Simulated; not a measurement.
# Geometry relaxation of CrB (part 1 of 2)

CrB (Cmcm, 4 atoms in the cell), computed with DFT LDA, scalar-relativistic, plane waves, PAW, no spin polarisation.

The structure derives from an entry of the Crystallography Open Database. Figures and captions count atoms from 1; the log counts them from 0 in places.

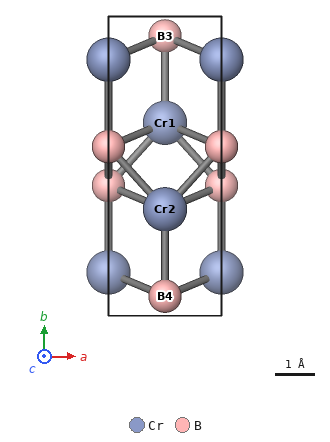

The input geometry (ball-and-stick view of the cell 2 times as large as that of the calculation, set on its symmetry axes, along the c axis; atoms are numbered from 1 in the order of the input).

**Input**
```yaml
crystal:
  lattice:
    - [1.4845, -3.929, 0.0]
    - [1.4845, 3.929, 0.0]
    - [0.0, 0.0, 2.932]
  atoms:
    - { symbol: Cr, position: [0.8555, 0.1445, 0.25] }
    - { symbol: Cr, position: [0.1445, 0.8555, 0.75] }
    - { symbol: B, position: [0.565, 0.435, 0.25] }
    - { symbol: B, position: [0.435, 0.565, 0.75] }
basis:
  ecutwfc: 420
kpoints:
  mp_grid: { grid: [8, 8, 6] }
hamiltonian:
  xc: lda
scf:
  occupations: { method: gaussian, width: 0.1 }
output:
  forces: true
  stress: true
  eigenvalues: true
relax:
  adjacent_minimum: "off"
  f_tol: 0.05
  max_steps: 80
  cell: { stress_tol: 0.5 }
```

Run as:
```bash
dft run input.yaml --threads 1 --pin off --max-ram 2560MiB --backend cpu --events-out ev --progress --plain --runs-dir out
```

**What the program printed**
```
Engine: dft, x86_64-unknown-linux-gnu
Pseudopotentials: kind: paw
Pseudopotential: Cr, paw, valence charge 14, recommended cutoff 420 eV (normal), Cr.paw
Pseudopotential: B, paw, valence charge 3, recommended cutoff 420 eV (normal), B.paw
Functional definition: SPW92
  exchange = slater_x
  correlation = pw_c
Crystal: 4 atoms, lattice volume = 34.202 Å³
Basis set: ecut = 420 eV, 637 PW (Γ)
Bands: 21, of which v1, the nominal top of the filled ones, is band 17 counted from 1 (16 counted from 0)
Symmetry: 8 space group operations
Space group: Cmcm (ITA 63), of the structure as read, at distance tolerance 3.2e-5 Å
k-points: 84 of 384
Non-local potential: Cr, projectors of the file, l = 0: 3, l = 1: 2, l = 2: 3, l = 3: 1
Non-local potential: B, projectors of the file, l = 0: 2, l = 1: 2, l = 2: 1
PAW form: soft (Blöchl's): semilocal exchange-correlation on the pseudo side does not see the compensation charge
PAW frozen core: Cr, regenerated for the run's functional, and the local potential with it (the file was generated under x = pbe(κ = 0.804, μ = 0.2195149727645171), c = pbe(β = 0.06672455060314922))
PAW frozen core: B, regenerated for the run's functional, and the local potential with it (the file was generated under x = pbe(κ = 0.804, μ = 0.2195149727645171), c = pbe(β = 0.06672455060314922))
PAW one-centre angular grid: Cr, 590 points (default); XC on 64 Gauss nodes
PAW one-centre angular grid: B, 110 points (default); XC on 64 Gauss nodes
Initial density: superposition of atomic densities (neutral atoms: chi_scale 0, normalization atom), corrected by the library's trained network
Initial wavefunctions: pseudopotential atomic-orbital guess
Functional: x = slater, c = lda
SCF iter   1: F=—  HF=-6947.834227 eV  |F-HF|=—  |Δ(HF+E_count)|=         —  Δρ=8.19e-3  dr2=1.29e-2  ethr=1.77e-3  ⟨swp⟩=4.3  Hψ=6470  notcnv=0
preconditioner: auto → Kerker (q_TF=auto, 2.726 Å⁻¹)  [metal: Δε(μ)=0.006 eV  Ē_g=5.328 eV  σ=0.100 eV  W_gap=0.03  n_scr=12 (ndim 8)  ℏωp=26.9 eV  f_vac=0.000  D(μ)=3.07/eV (n_scr^D=38)]
SCF iter   2: F=—  HF=-6947.830831 eV  |F-HF|=—  |Δ(HF+E_count)|=   3.40e-3  Δρ=4.05e-3  dr2=4.46e-3  ethr=3.81e-5  ⟨swp⟩=2.2  Hψ=3049  notcnv=0
SCF iter   3: F=—  HF=-6947.829920 eV  |F-HF|=—  |Δ(HF+E_count)|=   9.12e-4  Δρ=1.20e-3  dr2=3.35e-4  ethr=1.31e-5  ⟨swp⟩=2.2  Hψ=2228  notcnv=0
SCF iter   4: F=—  HF=-6947.829850 eV  |F-HF|=—  |Δ(HF+E_count)|=   6.93e-5  Δρ=2.55e-4  dr2=3.00e-5  ethr=9.86e-7  ⟨swp⟩=3.0  Hψ=3197  notcnv=0
SCF iter   5: F=—  HF=-6947.829837 eV  |F-HF|=—  |Δ(HF+E_count)|=   1.32e-5  Δρ=8.41e-5  dr2=2.97e-6  ethr=8.81e-8  ⟨swp⟩=2.0  Hψ=2408  notcnv=0
SCF iter   6: F=—  HF=-6947.829836 eV  |F-HF|=—  |Δ(HF+E_count)|=   8.21e-7  Δρ=1.83e-5  dr2=1.54e-7  ethr=8.72e-9  ⟨swp⟩=2.0  Hψ=2426  notcnv=0
SCF iter   7: F=-6947.829836 eV  HF=-6947.829836 eV  |F-HF|=2.39e-9  |Δ(HF+E_count)|=   4.47e-8  Δρ=3.48e-6  dr2=2.67e-9  ethr=2.94e-10  ⟨swp⟩=4.5  Hψ=5702  notcnv=0
SCF 1 converged in 7 iterations: F = -6947.829836 eV  dr2 = 2.67e-9
  greatest PAW one-centre occupation: 1.000 electrons in one spin orbital (limit 2), on the Cr atom at site 1 (counted from 0), in its partial waves of l = 0
relax step   1: F+E_penalty+E_count = -6947.82983633 eV  Δ(F+E_penalty+E_count) = +0.000e0 eV  max|allowed force component| = 8.149e-2 eV/Å  Δτ_max = 0.0000 Å  P = -21.256 GPa  Ω = 34.202 Å³  (7 SCF iters, dr2 threshold 1.00e-7 eV, accepted)
Crystal: 4 atoms, lattice volume = 32.512 Å³
Basis set: ecut = 420 eV, 625 PW (Γ)
Initial density: handed on by an earlier stage of this run
Initial wavefunctions: those handed on with the density
iter 1 solved again at ethr=4.75e-4 eV; its pass at ethr=3.10e-3 eV (dr2=1.62e-1 eV) is discarded
SCF iter   1: F=—  HF=-6948.018527 eV  |F-HF|=—  |Δ(HF+E_count)|=         —  Δρ=1.97e-2  dr2=1.63e-1  ethr=4.75e-4  ⟨swp⟩=1.0  Hψ=9383  notcnv=0
preconditioner: auto → Kerker (q_TF=auto, 2.749 Å⁻¹)  [metal: Δε(μ)=0.041 eV  Ē_g=5.712 eV  σ=0.100 eV  W_gap=0.23  n_scr=12 (ndim 8)  ℏωp=27.6 eV  f_vac=0.000  D(μ)=2.77/eV (n_scr^D=38)]
SCF iter   2: F=—  HF=-6947.989631 eV  |F-HF|=—  |Δ(HF+E_count)|=   2.89e-2  Δρ=5.34e-3  dr2=1.19e-2  ethr=4.75e-4  ⟨swp⟩=2.0  Hψ=2676  notcnv=0
SCF iter   3: F=—  HF=-6947.986798 eV  |F-HF|=—  |Δ(HF+E_count)|=   2.83e-3  Δρ=2.33e-3  dr2=2.19e-3  ethr=3.51e-5  ⟨swp⟩=2.0  Hψ=2710  notcnv=0
SCF iter   4: F=—  HF=-6947.986599 eV  |F-HF|=—  |Δ(HF+E_count)|=   1.99e-4  Δρ=7.64e-4  dr2=1.19e-4  ethr=6.43e-6  ⟨swp⟩=2.0  Hψ=2531  notcnv=0
SCF iter   5: F=—  HF=-6947.986573 eV  |F-HF|=—  |Δ(HF+E_count)|=   2.55e-5  Δρ=9.87e-5  dr2=3.79e-6  ethr=3.51e-7  ⟨swp⟩=2.0  Hψ=2349  notcnv=0
SCF iter   6: F=-6947.986573 eV  HF=-6947.986573 eV  |F-HF|=2.51e-7  |Δ(HF+E_count)|=   3.31e-7  Δρ=3.21e-5  dr2=3.25e-7  ethr=1.18e-9  ⟨swp⟩=5.2  Hψ=7297  notcnv=0
SCF 2 converged in 6 iterations: F = -6947.986573 eV  dr2 = 3.25e-7
relax step   2: F+E_penalty+E_count = -6947.98657277 eV  Δ(F+E_penalty+E_count) = -1.567e-1 eV  max|allowed force component| = 1.626e-1 eV/Å  Δτ_max = 0.0109 Å  P = -7.403 GPa  Ω = 32.512 Å³  energy of the carried Pulay correction = +2.509e-3 eV  (6 SCF iters, dr2 threshold 4.00e-7 eV, accepted)
Crystal: 4 atoms, lattice volume = 31.708 Å³
iter 1 solved again at ethr=1.32e-4 eV; its pass at ethr=3.10e-3 eV (dr2=4.48e-2 eV) is discarded
SCF iter   1: F=—  HF=-6948.015159 eV  |F-HF|=—  |Δ(HF+E_count)|=         —  Δρ=1.02e-2  dr2=4.53e-2  ethr=1.32e-4  ⟨swp⟩=1.0  Hψ=9305  notcnv=0
preconditioner: auto → Kerker (q_TF=auto, 2.760 Å⁻¹)  [metal: Δε(μ)=0.018 eV  Ē_g=5.792 eV  σ=0.100 eV  W_gap=0.10  n_scr=12 (ndim 8)  ℏωp=28.0 eV  f_vac=0.000  D(μ)=2.64/eV (n_scr^D=26)]
SCF iter   2: F=—  HF=-6948.007319 eV  |F-HF|=—  |Δ(HF+E_count)|=   7.84e-3  Δρ=3.06e-3  dr2=4.66e-3  ethr=1.32e-4  ⟨swp⟩=2.0  Hψ=2667  notcnv=0
SCF iter   3: F=—  HF=-6948.006271 eV  |F-HF|=—  |Δ(HF+E_count)|=   1.05e-3  Δρ=1.23e-3  dr2=7.72e-4  ethr=1.37e-5  ⟨swp⟩=2.2  Hψ=2337  notcnv=0
SCF iter   4: F=—  HF=-6948.006161 eV  |F-HF|=—  |Δ(HF+E_count)|=   1.10e-4  Δρ=4.02e-4  dr2=3.89e-5  ethr=2.27e-6  ⟨swp⟩=2.0  Hψ=2506  notcnv=0
SCF iter   5: F=—  HF=-6948.006143 eV  |F-HF|=—  |Δ(HF+E_count)|=   1.82e-5  Δρ=6.17e-5  dr2=1.55e-6  ethr=1.14e-7  ⟨swp⟩=2.0  Hψ=2397  notcnv=0
SCF iter   6: F=-6948.006143 eV  HF=-6948.006143 eV  |F-HF|=9.08e-8  |Δ(HF+E_count)|=   3.53e-8  Δρ=1.80e-5  dr2=1.05e-7  ethr=1.18e-9  ⟨swp⟩=5.0  Hψ=7224  notcnv=0
SCF 3 converged in 6 iterations: F = -6948.006143 eV  dr2 = 1.05e-7
relax step   3: F+E_penalty+E_count = -6948.00614304 eV  Δ(F+E_penalty+E_count) = -1.957e-2 eV  max|allowed force component| = 6.001e-2 eV/Å  Δτ_max = 0.0014 Å  P = +0.793 GPa  Ω = 31.708 Å³  energy of the carried Pulay correction = +3.747e-3 eV  (6 SCF iters, dr2 threshold 4.00e-7 eV, accepted)
Crystal: 4 atoms, lattice volume = 31.781 Å³
iter 1 solved again at ethr=7.41e-7 eV; its pass at ethr=3.10e-3 eV (dr2=2.52e-4 eV) is discarded
SCF iter   1: F=—  HF=-6948.006358 eV  |F-HF|=—  |Δ(HF+E_count)|=         —  Δρ=8.78e-4  dr2=2.64e-4  ethr=7.41e-7  ⟨swp⟩=2.1  Hψ=8608  notcnv=0
preconditioner: auto → Kerker (q_TF=auto, 2.759 Å⁻¹)  [metal: Δε(μ)=0.008 eV  Ē_g=5.717 eV  σ=0.100 eV  W_gap=0.05  n_scr=12 (ndim 8)  ℏωp=27.9 eV  f_vac=0.000  D(μ)=2.70/eV (n_scr^D=26)]
SCF iter   2: F=—  HF=-6948.006301 eV  |F-HF|=—  |Δ(HF+E_count)|=   5.75e-5  Δρ=4.83e-4  dr2=9.61e-5  ethr=7.41e-7  ⟨swp⟩=2.2  Hψ=2308  notcnv=0
SCF iter   3: F=—  HF=-6948.006271 eV  |F-HF|=—  |Δ(HF+E_count)|=   2.96e-5  Δρ=1.62e-4  dr2=1.05e-5  ethr=2.83e-7  ⟨swp⟩=2.0  Hψ=2486  notcnv=0
SCF iter   4: F=—  HF=-6948.006267 eV  |F-HF|=—  |Δ(HF+E_count)|=   4.06e-6  Δρ=4.04e-5  dr2=5.97e-7  ethr=3.09e-8  ⟨swp⟩=2.1  Hψ=2573  notcnv=0
iter 5 did not close the SCF: its close was put off for the readings that it lacked (scf_convergence_deferred on its scf_iter line)
SCF iter   5: F=-6948.006267 eV  HF=-6948.006267 eV  |F-HF|=1.79e-8  |Δ(HF+E_count)|=   1.24e-7  Δρ=1.17e-5  dr2=3.32e-8  ethr=1.76e-9  ⟨swp⟩=2.0  Hψ=2457  notcnv=0
SCF iter   6: F=-6948.006267 eV  HF=-6948.006267 eV  |F-HF|=3.70e-9  |Δ(HF+E_count)|=   5.57e-9  Δρ=4.11e-6  dr2=4.53e-9  ethr=9.75e-11  ⟨swp⟩=1.7  Hψ=4823  notcnv=0
SCF 4 converged in 6 iterations: F = -6948.006267 eV  dr2 = 4.53e-9
relax step   4: F+E_penalty+E_count = -6948.00626674 eV  Δ(F+E_penalty+E_count) = -1.237e-4 eV  max|allowed force component| = 1.242e-2 eV/Å  Δτ_max = 0.0027 Å  P = +0.154 GPa  Ω = 31.781 Å³  energy of the carried Pulay correction = +3.634e-3 eV  (6 SCF iters, dr2 threshold 4.00e-7 eV, accepted)
Crystal: 4 atoms, lattice volume = 31.795 Å³
iter 1 solved again at ethr=2.63e-7 eV; its pass at ethr=3.10e-3 eV (dr2=8.95e-5 eV) is discarded
SCF iter   1: F=—  HF=-6948.006511 eV  |F-HF|=—  |Δ(HF+E_count)|=         —  Δρ=4.78e-4  dr2=9.13e-5  ethr=2.63e-7  ⟨swp⟩=2.1  Hψ=8427  notcnv=0
preconditioner: auto → Kerker (q_TF=auto, 2.759 Å⁻¹)  [metal: Δε(μ)=0.019 eV  Ē_g=5.711 eV  σ=0.100 eV  W_gap=0.11  n_scr=12 (ndim 8)  ℏωp=27.9 eV  f_vac=0.000  D(μ)=2.67/eV (n_scr^D=26)]
SCF iter   2: F=—  HF=-6948.006495 eV  |F-HF|=—  |Δ(HF+E_count)|=   1.62e-5  Δρ=2.16e-4  dr2=1.95e-5  ethr=2.63e-7  ⟨swp⟩=2.1  Hψ=2171  notcnv=0
SCF iter   3: F=—  HF=-6948.006490 eV  |F-HF|=—  |Δ(HF+E_count)|=   5.45e-6  Δρ=8.31e-5  dr2=3.27e-6  ethr=5.73e-8  ⟨swp⟩=2.2  Hψ=2435  notcnv=0
iter 4 did not close the SCF: its close was put off for the readings that it lacked (scf_convergence_deferred on its scf_iter line)
SCF iter   4: F=-6948.006489 eV  HF=-6948.006489 eV  |F-HF|=1.51e-7  |Δ(HF+E_count)|=   9.09e-7  Δρ=2.44e-5  dr2=2.04e-7  ethr=9.62e-9  ⟨swp⟩=2.0  Hψ=2465  notcnv=0
iter 5 did not close the SCF: its close was put off for the readings that it lacked (scf_convergence_deferred on its scf_iter line)
SCF iter   5: F=-6948.006489 eV  HF=-6948.006489 eV  |F-HF|=2.94e-9  |Δ(HF+E_count)|=   6.13e-8  Δρ=4.85e-6  dr2=5.35e-9  ethr=6.00e-10  ⟨swp⟩=2.0  Hψ=2480  notcnv=0
SCF iter   6: F=-6948.006489 eV  HF=-6948.006489 eV  |F-HF|=5.12e-10  |Δ(HF+E_count)|=   1.18e-9  Δρ=1.92e-6  dr2=9.11e-10  ethr=1.57e-11  ⟨swp⟩=1.3  Hψ=4670  notcnv=0
SCF 5 converged in 6 iterations: F = -6948.006489 eV  dr2 = 9.11e-10
relax step   5: F+E_penalty+E_count = -6948.00648878 eV  Δ(F+E_penalty+E_count) = -2.220e-4 eV  max|allowed force component| = 8.101e-3 eV/Å  Δτ_max = 0.0005 Å  P = -0.045 GPa  Ω = 31.795 Å³  energy of the carried Pulay correction = +3.612e-3 eV  (6 SCF iters, dr2 threshold 4.00e-7 eV, accepted)
Initial wavefunctions: pseudopotential atomic-orbital guess (no wavefunctions were taken with the density)
iter 1 solved again at ethr=3.21e-8 eV; its pass at ethr=3.10e-3 eV (dr2=1.09e-5 eV) is discarded
SCF iter   1: F=—  HF=-6948.003976 eV  |F-HF|=—  |Δ(HF+E_count)|=         —  Δρ=1.56e-4  dr2=8.44e-7  ethr=3.21e-8  ⟨swp⟩=3.0  Hψ=11546  notcnv=0
preconditioner: auto → Kerker (q_TF=auto, 2.759 Å⁻¹)  [metal: Δε(μ)=0.019 eV  Ē_g=5.713 eV  σ=0.100 eV  W_gap=0.10  n_scr=12 (ndim 8)  ℏωp=27.9 eV  f_vac=0.000  D(μ)=2.67/eV (n_scr^D=26)]
SCF iter   2: F=—  HF=-6948.003976 eV  |F-HF|=—  |Δ(HF+E_count)|=   1.99e-7  Δρ=9.01e-5  dr2=6.32e-7  ethr=2.48e-9  ⟨swp⟩=2.0  Hψ=3199  notcnv=0
SCF iter   3: F=—  HF=-6948.003976 eV  |F-HF|=—  |Δ(HF+E_count)|=   3.45e-7  Δρ=2.04e-5  dr2=6.98e-8  ethr=1.86e-9  ⟨swp⟩=2.0  Hψ=2415  notcnv=0
iter 4 did not close the SCF: its close was put off for the readings that it lacked (scf_convergence_deferred on its scf_iter line)
SCF iter   4: F=-6948.003976 eV  HF=-6948.003976 eV  |F-HF|=8.06e-10  |Δ(HF+E_count)|=   2.38e-8  Δρ=3.11e-6  dr2=1.93e-9  ethr=2.05e-10  ⟨swp⟩=2.0  Hψ=2976  notcnv=0
iter 5 did not close the SCF: its close was put off for the readings that it lacked (scf_convergence_deferred on its scf_iter line)
SCF iter   5: F=-6948.003976 eV  HF=-6948.003976 eV  |F-HF|=9.64e-11  |Δ(HF+E_count)|=   1.71e-9  Δρ=9.19e-7  dr2=1.56e-10  ethr=5.69e-12  ⟨swp⟩=2.0  Hψ=3206  notcnv=0
SCF iter   6: F=-6948.003976 eV  HF=-6948.003976 eV  |F-HF|=1.82e-12  |Δ(HF+E_count)|=  5.46e-12  Δρ=7.96e-8  dr2=1.13e-12  ethr=1.00e-12  ⟨swp⟩=1.9  Hψ=4580  notcnv=0
SCF 6 converged in 6 iterations: F = -6948.003976 eV  dr2 = 1.13e-12
relax step   6: F+E_penalty+E_count = -6948.00397623 eV  Δ(F+E_penalty+E_count) = +2.513e-3 eV  max|allowed force component| = 7.363e-3 eV/Å  Δτ_max = 0.0000 Å  P = -0.166 GPa  Ω = 31.795 Å³  stress off target by 2.01e-1 GPa  SCF on the basis re-selected at this cell (its energy is not comparable with the rows above)  (6 SCF iters)
```

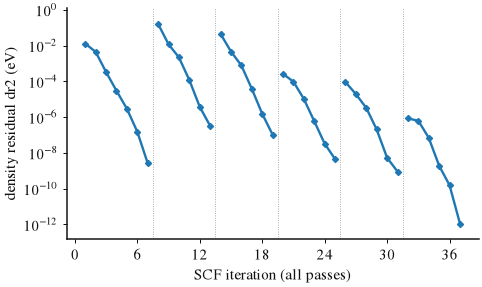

Convergence of the self-consistent field: density residual dr2 against the SCF iteration. The dotted lines part the SCF passes of the relaxation: geometry steps, rejected trials and re-solves on a re-selected basis. The 6 passes take 6 to 7 iterations each, 37 in all.

Time and hardware: the LDA cell relaxation behind this (4 atoms in its input) took 18 s of wall time on one thread of Intel Xeon Platinum 8488C (Sapphire Rapids), with a peak memory of 0.41 GiB. The host was shared with other jobs. The program was a development build.
